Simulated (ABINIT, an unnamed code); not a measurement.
# K2LiAlH6 (Fm-3m): Bethe-Salpeter spectra with ABINIT, part 3 of 3

Aim: the absorption spectrum of K2LiAlH6 (Fm-3m) with electron-hole interaction, and what each part of the kernel does.

ABINIT 10.8.3.22 (patched build) and the unnamed code; LDA and many-body steps on it, plane waves. Known limits of the many-body steps: not at the basis limit; coarse k mesh; bindings not settled in the k mesh.

So far. Step 9 (Dielectric constant by perturbation theory): The field response gives a mean ε∞ of 3.71, which the model screening below takes as its input. Step 11 (Empty states on the mesh, 4×4×4 mesh, 37 bands): On this mesh the gap is 2.258 eV.

### Step 13. Empty states on the mesh, 4×4×4 mesh, 37 bands

This step: DFT, LDA, plane waves, norm-conserving pseudopotentials.

Contents of run.abi:

```
acell 3*1.0 Angstrom
rprim 
  -0.000000000000 3.880349530400 3.880349530400
  3.880349530400 0.000000000000 3.880349530400
  3.880349530400 3.880349530400 0.000000000000
ntypat 4
znucl 19 3 13 1
natom 10
typat 1 1 2 3 4 4 4 4 4 4
xred 
  0.750000000000 0.750000000000 0.750000000000
  0.250000000000 0.250000000000 0.250000000000
  0.500000000000 0.500000000000 0.500000000000
  0.000000000000 -0.000000000000 -0.000000000000
  0.772107360000 0.227892640000 0.227892640000
  0.772107360000 0.227892640000 0.772107360000
  0.227892640000 0.772107360000 0.772107360000
  0.227892640000 0.772107360000 0.227892640000
  0.227892640000 0.227892640000 0.772107360000
  0.772107360000 0.772107360000 0.227892640000
pp_dirpath "pseudos"
pseudos "K.upf, Li.upf, Al.upf, H.upf"
ecut 33
ngkpt 4 4 4
nshiftk 1
shiftk 0.11 0.21 0.31
kptopt 3
chksymbreak 0
iscf -2
irdden 1
istwfk *1
nband 37
nbdbuf 4
tolwfr 1e-09
nstep 60
prtvol 0
indata_prefix "in"
outdata_prefix "out"
tmpdata_prefix "tmp"
```

The run is started by

```sh
$ abinit run.abi > log
```

Numbers of over 12 decimals in the logs are rounded to 6 here.

Output:

```text
.Version 10.8.3.22 of ABINIT. v10.8.2 released Aug 2026.

 Symmetries : space group Fm -3 m (#225); Bravais cF (face-center cubic)
[... echo of the input left out ...]
== DATASET  1 ==================================================================
-   mpi_nproc: 1, omp_nthreads: -1 (-1 if OMP is not activated)

--- !DatasetInfo
iteration_state: {dtset: 1, }
dimensions: {natom: 10, nkpt: 64, mband: 37, nsppol: 1, nspinor: 1, nspden: 1, mpw: 7174, }
cutoff_energies: {ecut:  33.0, pawecutdg:  -1.0, }
[...]
0.26865    0.26939    0.27324    0.28792    0.29143    0.29212    0.36870    0.37242
   0.41003    0.41173    0.41355    0.45943    0.46049    0.46143    0.47025    0.47129
   0.48198    0.50435    0.61353    0.61383    0.61831
 prteigrs : prtvol=0 or 1, do not print more k-points.

== END DATASET(S) ==============================================================
================================================================================

 -outvars: echo values of variables after computation  --------
            nband          37
             nkpt          64
          spgroup         225
 [... the other variables as echoed above ...]

 Calculation completed.
```

Numbers from this step:

```
gap                                                           : 2.258 eV
k of the valence top                                          : 0.0275, -0.4475, -0.4225
k of the conduction bottom                                    : 0.0275, 0.0525, 0.0775
least direct gap                                              : 2.791 eV
k points computed                                             : 64
lowest point of the top converged band, above the valence top : 10.49 eV
```

On this mesh the gap is 2.258 eV.

### Step 14. Denser, shifted k mesh (4×4×4)

This step: Bethe-Salpeter equation on LDA with a scissors shift, plane waves, norm-conserving pseudopotentials.

run.abi, as its differences from that of step 13:

```diff
@@ -28,10 +28,23 @@
 chksymbreak 0
-iscf -2
+istwfk *1
+occopt 1
+irdwfk 1
+optdriver 99
+bs_calctype 1
+mbpt_sciss 1.926 eV
+bs_loband 11
+nband 23
+bs_exchange_term 1
+bs_coulomb_term 21
+bs_coupling 0
+bs_algorithm 2
+bs_freq_mesh 0 11 0.1 eV
+zcut 0.15 eV
+ecuteps 3
+ecutwfn 16.5
+inclvkb 2
+mdf_epsinf 3.71
 irdden 1
-istwfk *1
-nband 37
-nbdbuf 4
-tolwfr 1e-09
-nstep 60
-prtvol 0
+bs_haydock_niter 300
+bs_haydock_tol -0.02 0
 indata_prefix "in"
```

The run is started by

```sh
$ abinit run.abi > log
```

Output:

```text
.Version 10.8.3.22 of ABINIT. v10.8.2 released Aug 2026.

 Symmetries : space group Fm -3 m (#225); Bravais cF (face-center cubic)
[... echo of the input left out ...]
== DATASET  1 ==================================================================
-   mpi_nproc: 1, omp_nthreads: -1 (-1 if OMP is not activated)

--- !DatasetInfo
iteration_state: {dtset: 1, }
dimensions: {natom: 10, nkpt: 64, mband: 23, nsppol: 1, nspinor: 1, nspden: 1, mpw: 2556, }
cutoff_energies: {ecut:  16.5, pawecutdg:  -1.0, }
[...]
0.1000   3.4178   0.0020   2.8399   0.0009   3.2306   0.0015
   0.2000   3.4198   0.0041   2.8408   0.0017   3.2321   0.0031
[...]
0.8000   3.4610   0.0168   2.8581   0.0070   3.2633   0.0127
   0.9000   3.4730   0.0191   2.8631   0.0079   3.2723   0.0144

== END DATASET(S) ==============================================================
================================================================================

 -outvars: echo values of variables after computation  --------
           etotal      0.0000000000E+00
            nband          23
             nkpt          64
          spgroup         225
 [... the other variables as echoed above ...]

 Calculation completed.
```

Numbers from this step:

* direct gap of the transition levels: 4.717 eV
* transitions in the window: 2560
* Coulomb term of one mesh cell: 0.5629 eV

The ε₂ has structure finer than the step of the table below, so its rows give means over 1 eV, whole bins alone (the curve runs from 0 to 10.9 eV). Peaks (eV: height): BSE 6.1: 15.7; no electron-hole interaction 7.3: 8.91, 8.1: 8.38; Kohn-Sham, no shift 5.4: 8.94, 6.2: 8.29.

Mean over the three Cartesian directions of q; broadening 0.15 eV; transition window only. Limits: finite bands, cutoff and mesh; exciton not shown settled in the k mesh. Table of ε₂ by photon energy; means over each step:

```csv
photon energy (eV),BSE,no electron-hole interaction,"Kohn-Sham, no shift"
1,0.0163,0.00894,0.0219
2,0.0384,0.0199,0.0543
3,0.0783,0.0362,0.132
4,0.183,0.0665,0.618
5,0.877,0.150,5.39
6,10.3,0.724,7.50
7,5.69,5.89,3.89
8,2.26,7.31,2.67
9,1.62,3.70,2.01
10,1.28,2.64,0.841
```

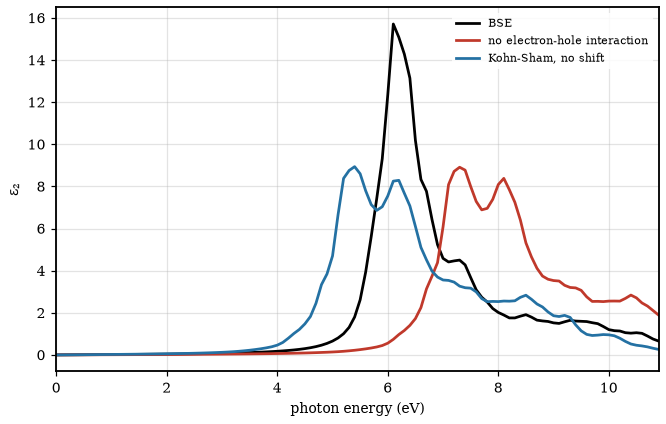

ε₂ against photon energy.

### Step 15. Negative scissors

run.abi, as its differences from that of step 14:

```diff
@@ -23,6 +23,6 @@
 ecut 33
-ngkpt 4 4 4
+ngkpt 2 2 2
 nshiftk 1
-shiftk 0.11 0.21 0.31
-kptopt 3
+shiftk 0 0 0
+kptopt 1
 chksymbreak 0
@@ -33,18 +33,15 @@
 bs_calctype 1
-mbpt_sciss 1.926 eV
-bs_loband 11
-nband 23
+mbpt_sciss -3.0 eV
+bs_loband 14
+nband 17
 bs_exchange_term 1
-bs_coulomb_term 21
+bs_coulomb_term 11
 bs_coupling 0
-bs_algorithm 2
-bs_freq_mesh 0 11 0.1 eV
+bs_algorithm 1
+bs_freq_mesh 0 3 0.05 eV
 zcut 0.15 eV
-ecuteps 3
+ecuteps 3.6
 ecutwfn 16.5
 inclvkb 2
-mdf_epsinf 3.71
-irdden 1
-bs_haydock_niter 300
-bs_haydock_tol -0.02 0
+irdscr 1
 indata_prefix "in"
```

The run is started by

```sh
$ abinit run.abi > log
```

Output:

```text
.Version 10.8.3.22 of ABINIT. v10.8.2 released Aug 2026.

 Symmetries : space group Fm -3 m (#225); Bravais cF (face-center cubic)
================================================================================
 Values of the parameters that define the memory need of the present run
     intxc =       0    ionmov =       0      iscf =       7    lmnmax =       6
     lnmax =       6     mgfft =      40  mpssoang =       3    mqgrid =    3001
     natom =      10  nloc_mem =       1    nspden =       1   nspinor =       1
    nsppol =       1      nsym =      48    n1xccc =    2501    ntypat =       4
    occopt =       1   xclevel =       1
-    mband =          17        mffmem =           1         mkmem =           3
       mpw =        2565          nfft =       64000          nkpt =           3
================================================================================
  Rough estimation (10% accuracy) of disk space for files :
================================================================================

--------------------------------------------------------------------------------
------------- Echo of variables that govern the present computation ------------
--------------------------------------------------------------------------------
 -outvars: echo values of preprocessed input variables --------
            acell      1.8897261259E+00  1.8897261259E+00  1.8897261259E+00 Bohr

     bs_algorithm           1
     bs_freq_mesh      0.00000000E+00  1.10247967E-01  1.83746611E-03 Hartree
        bs_loband          14
      chksymbreak           0
             ecut      1.65000000E+01 Hartree
          ecuteps      3.60000000E+00 Hartree
          ecutwfn      1.65000000E+01 Hartree
-          fftalg         112
           irdscr           1
[...]
Highest occupied state                  15
 Lowest unoccupied state                 16
 Highest unoccupied state                17
 Minimum frequency [eV]           Emin    =   0.00
 Maximum frequency [eV]           Emax    =   3.00
 Frequency step [eV]              dE      =   0.05
 Lorentzian broadening [eV]       eta     =   0.15
 RPA L0 with KS energies and KS wavefunctions
 Scissors operator energy [eV] =         -3.00
 Local fields effects (v term) included
 Excitonic effects (W term) included
 Full W_GG' included
 W is read from an external SCR file
 Resonant-only calculation (Hermitian case)

 Calculating epsilon_Macro(q-->0,w), along the following directions:
 q = (  1.347594  0.000000  0.000000) [r.l.u.]
 q = (  0.000000  1.347594  0.000000) [r.l.u.]
 q = (  0.000000  0.000000  1.347594) [r.l.u.]
 q = ( -0.000000  1.167051  1.167051) [r.l.u.]
 q = (  1.167051  0.000000  1.167051) [r.l.u.]
 q = (  1.167051  1.167051  0.000000) [r.l.u.]
 Number of electrons calculated from density =   29.9901; Expected =   30.0000
 average of density, n =  0.038031
 r_s =    1.8447
 omega_plasma =   18.8116 [eV]

. Writing resonant excitonic Hamiltonian on file out_BSR; file size=   0.00 [Gb].
 Direct diagonalization of the resonant excitonic Hamiltonian, Matrix size= 32
. Using LAPACK sequential version.
 Excitonic eigenvalues in eV up to n=   32
  -0.62232  -0.47424  -0.47406  -0.45464   0.23156   0.31419   0.34733   0.36660
   0.36678   0.41270   0.43292   0.43308   0.43604   0.87097   0.87695   0.91984
   1.29306   1.31612   1.33145   1.34786   1.36541   1.37022   1.46468   1.46480
   1.83340   1.83625   1.83627   1.94407   1.94533   3.15065   3.19789   3.24107

 First excitonic eigenvalue=   -0.62 [eV]
 Last  excitonic eigenvalue=    3.24 [eV]

--- from the log ---
tcdf_MOD_nf90_enddef
#29  0x4414ef02c57b in ???
#30  0x4414ef0313fb in ???
#31  0x4414ee23cc8f in ???
#32  0x4414ee22c7f3 in ???
#33  0x4414edd5c28f in ???
#34  0x4414edc8699b in ???
#35  0x4414edc73f27 in ???
#36  0x4414edc79403 in ???
#37  0x4414f6586573 in __libc_start_call_main
#38  0x4414f6586657 in __libc_start_main_impl
#39  0x4414edc705af in __memset_generic
#40  0xffffffffffffffff in ???
```

The run stopped with an error.

The program's words: tcdf_MOD_nf90_enddef #37  0x4414f6586573 in __libc_start_call_main #38  0x4414f6586657 in __libc_start_main_impl #39  0x4414edc705af in __memset_generic

The fault put into this input: negative scissors.

### Step 16. The runs together

```csv
run,mesh,transitions,broadening (eV),direct gap (eV),lowest state (eV),binding (eV),mesh cell's term (eV),tallest peak (eV),height
excitons,2×2×2,320,0.15,4.652,3.805,0.847,0.990,5.70,31.1
triplet (no exchange term),2×2×2,160,0.15,4.652,3.721,0.931,0.990,-,-
beyond Tamm-Dancoff,2×2×2,160,0.15,4.652,3.810,0.842,0.990,5.75,29.1
RPA with local fields (no direct term),2×2×2,320,0.15,4.652,-,-,-,7.40,19.1
model screening,2×2×2,320,0.15,4.652,-,-,1.126,5.70,27.8
"denser, shifted k mesh (4×4×4)",4×4×4,2560,0.15,4.717,-,-,0.563,6.10,15.7
"denser, shifted k mesh (4×4×4)",4×4×4,2560,0.15,4.717,-,-,0.563,6.10,15.7
```

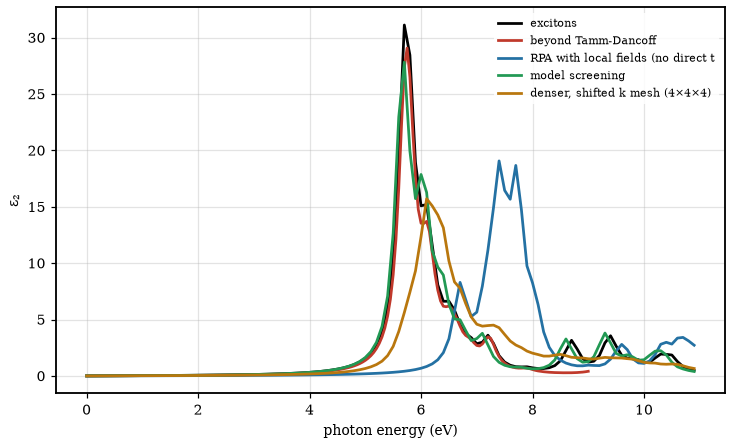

The spectra of the runs.

### Step 17. Summary of results

- excitons: lowest state 3.805 eV (not settled in the k mesh)
- triplet (no exchange term): lowest state 3.721 eV (not settled in the k mesh)
- beyond Tamm-Dancoff: lowest state 3.810 eV (not settled in the k mesh)
- RPA with local fields (no direct term): tallest peak 7.4 eV
- model screening: tallest peak 5.7 eV
- denser, shifted k mesh (4×4×4): tallest peak 6.1 eV
- denser, shifted k mesh (4×4×4): tallest peak 6.1 eV

On the 2×2×2 mesh the lowest exciton lies at 3.805 eV, 0.847 eV below the direct gap; one cell of the mesh carries a screened Coulomb term of 0.99 eV, so this binding is not shown settled. That state is dark or weak; the first strong one lies at 5.692 eV. Bindings below are those of the lowest state. Triplet (no exchange term), against «excitons (2×2×2)»: the lowest state moves by −0.083 eV (keys changed: nband, bs_exchange_term and bs_freq_mesh). Triplets are dark. Beyond Tamm-Dancoff, against «excitons (2×2×2)»: the lowest state stays within 0.01 eV (keys changed: nband, bs_coupling and bs_freq_mesh). RPA with local fields (no direct term), against «excitons (2×2×2)»: the tallest peak goes from 5.70 eV to 7.40 eV (keys changed: bs_coulomb_term, bs_algorithm, bs_haydock_niter and bs_haydock_tol). Model screening, against «excitons (2×2×2)»: the tallest peak stays (keys changed: bs_coulomb_term, bs_algorithm, irdscr, mdf_epsinf, irdden, bs_haydock_niter and bs_haydock_tol). Denser, shifted k mesh (4×4×4), against «model screening (2×2×2)»: the tallest peak goes from 5.70 eV to 6.10 eV (keys changed: ngkpt, shiftk, kptopt and ecuteps). Denser, shifted k mesh (4×4×4), against «denser, shifted k mesh (4×4×4)»: the tallest peak stays. For «beyond Tamm-Dancoff» the program prints the energy to 0.01 eV alone, so further digits and smaller shifts mean nothing. A rigid shift treats all transitions alike. In the G0W0 table the openings from the upper filled bands to the empty bands at the same k run from +1.88 to +2.46 eV (median +2.04), where the shift is +1.93 eV, so peaks stand off by such differences. Lines within a few meV of each other can be one level split by numerical noise, or distinct levels. Screening is static and electronic alone, and only transitions inside the band window count. The 2×2×2 mesh is coarse for this cell, which bears on the long-range parts of exchange and screening.

[Paths, hosts, dates, memory and timing lines, banners, echoed tables and standing remarks are left out of the program output.]

[Logs are printed without paths, hosts, clocks, repeated set-up lines and the standing remarks that a program may print on its own settings, such as how far it seeks lower states.]

[Runs of the session that timed out or met a known fault of the program may be left out.]

[Hosts, paths, dates, database ids (printed as entryN), source tags and the programs' standing remarks are cut or masked in the printed files.]

[G0W0 gaps are taken among the corrected bands and points alone; a level outside them can change the order at an edge.]

[Where the unnamed code stands beside ABINIT at settings called matched, ABINIT's density can come from a denser mesh and the files from another edition; pairs whose starting gaps differed by over 0.03 eV were left out, so agreement reads better than it is.]
